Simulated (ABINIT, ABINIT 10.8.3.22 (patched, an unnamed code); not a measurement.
**Converging GW for LiF (P6_3mc) in ABINIT**

Aim: raise bands and screening cutoff together for LiF (P6_3mc) and follow gap and time.

Main program and level: ABINIT 10.8.3.22 (patched build); LDA and many-body steps on it, plane waves.

## Step 1: Starting point

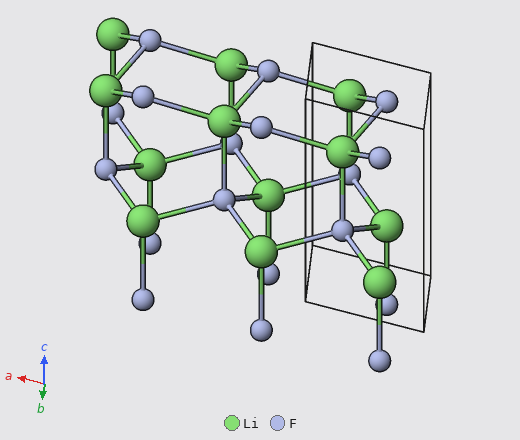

The cell as given, from a free direction (lithium green, fluorine light blue). 3×2×1 cells are drawn. Some periodic images of atoms are drawn too.

The cell and positions are those that the Materials Project relaxed with its own functionals (PBE, PBE+U or r2SCAN), kept fixed. This is not the form that LiF usually takes at ambient conditions.

## Step 2: Empty states on the mesh, 3×3×2 mesh, 79 bands

This step: ABINIT 10.8.3.22 (patched build); DFT, LDA, plane waves, norm-conserving pseudopotentials.

The sums over transitions need many empty states on a uniform mesh; this step solves for them.

Contents of run.abi:

```
acell 3*1.0 Angstrom
rprim 
  3.060939817494 -0.000000000024 0.000000000000
  -1.530469908727 2.650851641417 0.000000000000
  0.000000000000 0.000000000000 4.807324570000
ntypat 2
znucl 3 9
natom 4
typat 1 1 2 2
xred 
  0.333333333333 0.666666666667 0.381154260000
  0.666666666667 0.333333333333 0.881154260000
  0.333333333333 0.666666666667 0.993843740000
  0.666666666667 0.333333333333 0.493843740000
pp_dirpath "pseudos"
pseudos "Li.upf, F.upf"
ecut 36
ngkpt 3 3 2
nshiftk 1
shiftk 0 0 0
kptopt 1
chksymbreak 0
iscf -2
irdden 1
istwfk *1
nband 79
nbdbuf 6
tolwfr 1e-09
nstep 60
prtvol 0
indata_prefix "in"
outdata_prefix "out"
tmpdata_prefix "tmp"
```

Command:

```
> abinit run.abi > log
```

Numbers of over 12 decimals in the logs are rounded to 6 here.

What it wrote:

```text
.Version 10.8.3.22 of ABINIT. v10.8.2 released Aug 2026.

 Symmetries : space group P6_3 m c (#186); Bravais hP (primitive hexag.)
[... echo of the input left out ...]
== DATASET  1 ==================================================================
-   mpi_nproc: 1, omp_nthreads: -1 (-1 if OMP is not activated)

--- !DatasetInfo
iteration_state: {dtset: 1, }
dimensions: {natom: 4, nkpt: 6, mband: 79, nsppol: 1, nspinor: 1, nspden: 1, mpw: 2730, }
cutoff_energies: {ecut:  36.0, pawecutdg:  -1.0, }
[...]
2.32264    2.41494    2.41925    2.41925    2.45998    2.53575    2.53575    2.58187
   2.58187    2.60987    2.62481    2.62481    2.72038    2.72332    2.73037    2.73037
   2.77628    2.77628    2.79832    2.79832    2.88181    2.88185    2.90037
 prteigrs : prtvol=0 or 1, do not print more k-points.

== END DATASET(S) ==============================================================
================================================================================

 -outvars: echo values of variables after computation  --------
            nband          79
             nkpt           6
          spgroup         186
 [... the other variables as echoed above ...]

 Calculation completed.
```

Run time: 34 s. Hardware: 1 MPI rank of Intel Xeon Platinum 8259CL at 2.50GHz (Skylake/Cascade Lake), shared host; peak memory 0.08 GiB.

This step gave:

| Quantity | Value |
| --- | --- |
| gap | 7.629 eV |
| k of the valence top | 0, 0, 0 |
| k of the conduction bottom | 0, 0, 0 |
| least direct gap | 7.629 eV |
| k points computed | 6 |
| lowest point of the top converged band, above the valence top | 76.2283 eV |

On this mesh the gap is 7.629 eV.

The density comes from a self-consistent run that is not shown.

## Step 3: Screening, 3×3×2 mesh, 18 bands, screening to 62.6 eV

The RPA dielectric matrix is built and inverted for each q.

This step: RPA screening on LDA, plane waves, norm-conserving pseudopotentials.

Edit run.abi of step 2 so:

```diff
@@ -22,10 +22,11 @@
 chksymbreak 0
-iscf -2
-irdden 1
 istwfk *1
-nband 79
-nbdbuf 6
-tolwfr 1e-09
-nstep 60
-prtvol 0
+occopt 1
+irdwfk 1
+optdriver 3
+nband 18
+ecuteps 2.3
+inclvkb 2
+awtr 1
+symchi 1
 indata_prefix "in"
```

Command:

```
> abinit run.abi > log
```

What it wrote:

```text
.Version 10.8.3.22 of ABINIT. v10.8.2 released Aug 2026.

 Symmetries : space group P6_3 m c (#186); Bravais hP (primitive hexag.)
[... echo of the input left out ...]
== DATASET  1 ==================================================================
-   mpi_nproc: 1, omp_nthreads: -1 (-1 if OMP is not activated)

--- !DatasetInfo
iteration_state: {dtset: 1, }
dimensions: {natom: 4, nkpt: 6, mband: 18, nsppol: 1, nspinor: 1, nspden: 1, mpw: 2730, }
cutoff_energies: {ecut:  36.0, pawecutdg:  -1.0, }
electrons: {nelect:   2.00000000E+01, charge:   0.00000000E+00, occopt:   1.00000000E+00, tsmear:   1.00000000E-02, }

 SCREENING: Calculation of the susceptibility and dielectric matrices

 Based on a program developped by R.W. Godby, V. Olevano, G. Onida, and L. Reining.
 Incorporated in ABINIT by V. Olevano, G.-M. Rignanese, and M. Torrent.
.Using double precision arithmetic ; gwpc =  8

[... cell and pseudopotentials left out ...]
--------------------------------------------------------------------------------

 ==== K-mesh for the wavefunctions ====
 Number of points in the irreducible wedge :     6
[... list of points left out ...]
 Together with 12 symmetry operations and time-reversal symmetry
 yields    18 points in the full Brillouin Zone.

 ==== Q-mesh for the screening function ====
 Number of points in the irreducible wedge :     6
[... list of points left out ...]
 Together with 12 symmetry operations and time-reversal symmetry
 yields    18 points in the full Brillouin Zone.

 setmesh: FFT mesh size selected  =    18x   18x   32
          total number of points  =        10368

 vcoul_init : cutoff-mode = AUXILIARY_FUNCTION
 q-points for optical limit:   1
     1)      0.000010    0.000020    0.000030

- screening: taking advantage of time-reversal symmetry
- Maximum band index for partially occupied states nbvw = 10
- Remaining bands to be divided among processors   nbcw = 8
- Number of bands treated by each node ~8

 Number of electrons calculated from density =   20.0000; Expected =   20.0000
 average of density, n =  0.075978
 r_s =    1.4647
 omega_plasma =   26.5889 [eV]

 calculating chi0 at frequencies [eV] :
  1    0.000000E+00    0.000000E+00
  2    0.000000E+00    2.658891E+01

--------------------------------------------------------------------------------
  q-point number  1        q = ( 0.000000, 0.000000, 0.000000) [r.l.u.]
--------------------------------------------------------------------------------
[... chi0 elements left out ...]
 For q-point:  0.000010 0.000020 0.000030
  dielectric constant =   1.7450
  dielectric constant without local fields =   1.7690

  Average fulfillment of the sum rule on Im[epsilon] for q-point    1 :     12.85  [%]
[... wings left out ...]
  q-point number  2        q = ( 0.333333, 0.000000, 0.000000) [r.l.u.]
--------------------------------------------------------------------------------
[... chi0 elements left out ...]
  Average fulfillment of the sum rule on Im[epsilon] for q-point    2 :     18.23  [%]

 [... 4 further q-points ...]
```

Run time: 3.3 s. Hardware: 1 MPI rank; peak memory 0.11 GiB.

Numbers from this step:

| Item | Value |
| --- | --- |
| ε∞ with local fields, on this mesh, along the program's q direction | 1.745 |
| the same without local fields | 1.769 |
| plasma frequency | 26.59 eV |
| plane waves in the screening matrix | 37 |

Local fields lower ε∞ by 1 %. On a Γ-centred mesh this coarse the value itself is usually too large, while a short band sum pulls it down.

## Step 4: 18 bands, 62.6 eV

The self-energy is evaluated for the states that the input lists, and the levels follow from it, in one-shot runs by the linearised quasiparticle equation.

This step: G0W0 on LDA, plane waves, norm-conserving pseudopotentials.

Edit run.abi of step 3 so:

```diff
@@ -25,8 +25,15 @@
 irdwfk 1
-optdriver 3
+optdriver 4
 nband 18
+gwcalctyp 0
+ecutsigx 36
+symsigma 1
+nkptgw 1
+kptgw 
+  0.0000000000 0.0000000000 0.0000000000
+bdgw 
+  8 12
 ecuteps 2.3
-inclvkb 2
-awtr 1
-symchi 1
+irdscr 1
+ppmodel 1
 indata_prefix "in"
```

Command:

```
> abinit run.abi > log
```

What it wrote:

```text
.Version 10.8.3.22 of ABINIT. v10.8.2 released Aug 2026.

 Symmetries : space group P6_3 m c (#186); Bravais hP (primitive hexag.)
[... echo of the input left out ...]
== DATASET  1 ==================================================================
-   mpi_nproc: 1, omp_nthreads: -1 (-1 if OMP is not activated)

--- !DatasetInfo
iteration_state: {dtset: 1, }
dimensions: {natom: 4, nkpt: 6, mband: 18, nsppol: 1, nspinor: 1, nspden: 1, mpw: 2730, }
cutoff_energies: {ecut:  36.0, pawecutdg:  -1.0, }
electrons: {nelect:   2.00000000E+01, charge:   0.00000000E+00, occopt:   1.00000000E+00, tsmear:   1.00000000E-02, }

 SIGMA: Calculation of the GW corrections

 Based on a program developped by R.W. Godby, V. Olevano, G. Onida, and L. Reining.
 Incorporated in ABINIT by V. Olevano, G.-M. Rignanese, and M. Torrent.
.Using double precision arithmetic ; gwpc =  8

[... cell and pseudopotentials left out ...]
--------------------------------------------------------------------------------

 ==== K-mesh for the wavefunctions ====
 Number of points in the irreducible wedge :     6
[... list of points left out ...]
 Together with 12 symmetry operations and time-reversal symmetry
 yields    18 points in the full Brillouin Zone.

 ==== Q-mesh for screening function ====
 Number of points in the irreducible wedge :     6
[... list of points left out ...]
 Together with 12 symmetry operations and time-reversal symmetry
 yields    18 points in the full Brillouin Zone.

 vcoul_init : cutoff-mode = AUXILIARY_FUNCTION
 q-points for optical limit:   1
     1)      0.000010    0.000020    0.000030
 setmesh: FFT mesh size selected  =    27x   27x   50
          total number of points  =        36450

 Number of electrons calculated from density =   20.0000; Expected =   20.0000
 average of density, n =  0.075978
 r_s =    1.4647
 omega_plasma =   26.5889 [eV]

 === KS Band Gaps ===
  >>>> For spin  1
   Minimum direct gap =   7.6288 [eV], located at k-point      :   0.0000  0.0000  0.0000
   Fundamental gap    =   7.6288 [eV], Top of valence bands at :   0.0000  0.0000  0.0000
                                       Bottom of conduction at :   0.0000  0.0000  0.0000
 SIGMA fundamental parameters:
 PLASMON POLE MODEL  1
 number of plane-waves for SigmaX                 2719
 number of plane-waves for SigmaC and W             37
 number of plane-waves for wavefunctions          2719
 number of bands                                    18
 number of independent spin polarizations            1
 number of spinorial components                      1
 number of k-points in IBZ                           6
 number of q-points in IBZ                           6
 number of symmetry operations                      12
 number of k-points in BZ                           18
 number of q-points in BZ                           18
 number of frequencies for dSigma/dE                 9
 frequency step for dSigma/dE [eV]                0.25
 number of omega for Sigma on real axis              0
 max omega for Sigma on real axis  [eV]           0.00
 zcut for avoiding poles [eV]                     0.10

 EPSILON^-1 parameters (SCR file):
 dimension of the eps^-1 matrix on file             37
 dimension of the eps^-1 matrix used                37
 number of plane-waves for wavefunctions          2719
 number of bands                                    18
 number of q-points in IBZ                           6
 number of frequencies                               2
 number of real frequencies                          1
 number of imag frequencies                          1

 matrix elements of self-energy operator (all in [eV])

 Perturbative Calculation

--- !SelfEnergy_ee
iteration_state: {dtset: 1, }
kpoint     : [   0.000,    0.000,    0.000, ]
spin       : 1
KS_gap     :    7.629
QP_gap     :   13.435
Delta_QP_KS:    5.806
data: !SigmaeeData |
     Band     E0 <VxcDFT>   SigX SigC(E0)      Z dSigC/dE  Sig(E)    E-E0       E
        8  -2.904 -22.386 -30.091   4.175   0.827  -0.209 -25.307  -2.921  -5.824
        9  -2.904 -22.386 -30.091   4.175   0.827  -0.209 -25.307  -2.921  -5.824
       10  -2.751 -22.530 -30.170   3.956   0.834  -0.200 -25.600  -3.071  -5.822
       11   4.878  -9.847  -4.920  -1.902   0.904  -0.106  -7.112   2.735   7.613
       12   9.090 -12.247  -6.707  -1.768   0.891  -0.122  -8.884   3.362  12.452

== END DATASET(S) ==============================================================
================================================================================

 -outvars: echo values of variables after computation  --------
           etotal      0.0000000000E+00
            nband          18
             nkpt           6
          spgroup         186
 [... the other variables as echoed above ...]

 Calculation completed.
```

It took 2.5 s on 1 MPI rank; peak memory 0.11 GiB.

Numbers from this step:

* G0W0 gap on the points computed: 13.44 eV
* starting gap on the mesh: 7.629 eV
* k of the valence top: 0, 0, 0
* k of the conduction bottom: 0, 0, 0
* Z at the valence top: 0.834
* Z at the conduction bottom: 0.904
* least direct G0W0 gap on the computed points: 13.44 eV

The gap on the mesh goes from 7.63 eV to 13.44 eV, a correction of +5.81 eV.

## Step 5: Screening, 3×3×2 mesh, 35 bands, screening to 114.3 eV

This step: RPA screening on LDA, plane waves, norm-conserving pseudopotentials.

Edit run.abi of step 4 so:

```diff
@@ -25,15 +25,8 @@
 irdwfk 1
-optdriver 4
-nband 18
-gwcalctyp 0
-ecutsigx 36
-symsigma 1
-nkptgw 1
-kptgw 
-  0.0000000000 0.0000000000 0.0000000000
-bdgw 
-  8 12
-ecuteps 2.3
-irdscr 1
-ppmodel 1
+optdriver 3
+nband 35
+ecuteps 4.2
+inclvkb 2
+awtr 1
+symchi 1
 indata_prefix "in"
```

Command:

```
> abinit run.abi > log
```

What it wrote:

```text
.Version 10.8.3.22 of ABINIT. v10.8.2 released Aug 2026.

 Symmetries : space group P6_3 m c (#186); Bravais hP (primitive hexag.)
[... echo of the input left out ...]
== DATASET  1 ==================================================================
-   mpi_nproc: 1, omp_nthreads: -1 (-1 if OMP is not activated)

--- !DatasetInfo
iteration_state: {dtset: 1, }
dimensions: {natom: 4, nkpt: 6, mband: 35, nsppol: 1, nspinor: 1, nspden: 1, mpw: 2730, }
cutoff_energies: {ecut:  36.0, pawecutdg:  -1.0, }
electrons: {nelect:   2.00000000E+01, charge:   0.00000000E+00, occopt:   1.00000000E+00, tsmear:   1.00000000E-02, }

 SCREENING: Calculation of the susceptibility and dielectric matrices

 Based on a program developped by R.W. Godby, V. Olevano, G. Onida, and L. Reining.
 Incorporated in ABINIT by V. Olevano, G.-M. Rignanese, and M. Torrent.
.Using double precision arithmetic ; gwpc =  8

[... cell and pseudopotentials left out ...]
--------------------------------------------------------------------------------

 ==== K-mesh for the wavefunctions ====
 Number of points in the irreducible wedge :     6
[... list of points left out ...]
 Together with 12 symmetry operations and time-reversal symmetry
 yields    18 points in the full Brillouin Zone.

 ==== Q-mesh for the screening function ====
 Number of points in the irreducible wedge :     6
[... list of points left out ...]
 Together with 12 symmetry operations and time-reversal symmetry
 yields    18 points in the full Brillouin Zone.

 setmesh: FFT mesh size selected  =    20x   20x   36
          total number of points  =        14400

 vcoul_init : cutoff-mode = AUXILIARY_FUNCTION
 q-points for optical limit:   1
     1)      0.000010    0.000020    0.000030

- screening: taking advantage of time-reversal symmetry
- Maximum band index for partially occupied states nbvw = 10
- Remaining bands to be divided among processors   nbcw = 25
- Number of bands treated by each node ~25

 Number of electrons calculated from density =   20.0000; Expected =   20.0000
 average of density, n =  0.075978
 r_s =    1.4647
 omega_plasma =   26.5889 [eV]

 calculating chi0 at frequencies [eV] :
  1    0.000000E+00    0.000000E+00
  2    0.000000E+00    2.658891E+01

--------------------------------------------------------------------------------
  q-point number  1        q = ( 0.000000, 0.000000, 0.000000) [r.l.u.]
--------------------------------------------------------------------------------
[... chi0 elements left out ...]
 For q-point:  0.000010 0.000020 0.000030
  dielectric constant =   1.8577
  dielectric constant without local fields =   1.9371

  Average fulfillment of the sum rule on Im[epsilon] for q-point    1 :     32.74  [%]
[... wings left out ...]
  q-point number  2        q = ( 0.333333, 0.000000, 0.000000) [r.l.u.]
--------------------------------------------------------------------------------
[... chi0 elements left out ...]
  Average fulfillment of the sum rule on Im[epsilon] for q-point    2 :     40.65  [%]

 [... 4 further q-points ...]
```

Wall time 7.1 s (1 MPI rank); peak memory 0.12 GiB.

This step gave:

```yaml
eps_infinity_with_local_fields_on_this_mesh_along_the_program_s_q_direction: 1.858
the_same_without_local_fields: 1.937
plasma_frequency: 26.59 eV
plane_waves_in_the_screening_matrix: 111
```

(Part 1 of 2 ends here.)

[Paths, hosts, dates, memory and timing lines, banners, echoed tables and standing remarks are left out of the program output.]

[Logs are printed without paths, hosts, clocks, repeated set-up lines and the standing remarks that a program may print on its own settings, such as how far it seeks lower states.]

[Runs of the session that timed out or met a known fault of the program may be left out.]

[Hosts, paths, dates, database ids (printed as entryN), source tags and the programs' standing remarks are cut or masked in the printed files.]

[G0W0 gaps are taken among the corrected bands and points alone; a level outside them can change the order at an edge.]

[Where the unnamed code stands beside ABINIT at settings called matched, ABINIT's density can come from a denser mesh and the files from another edition; pairs whose starting gaps differed by over 0.03 eV were left out, so agreement reads better than it is.]
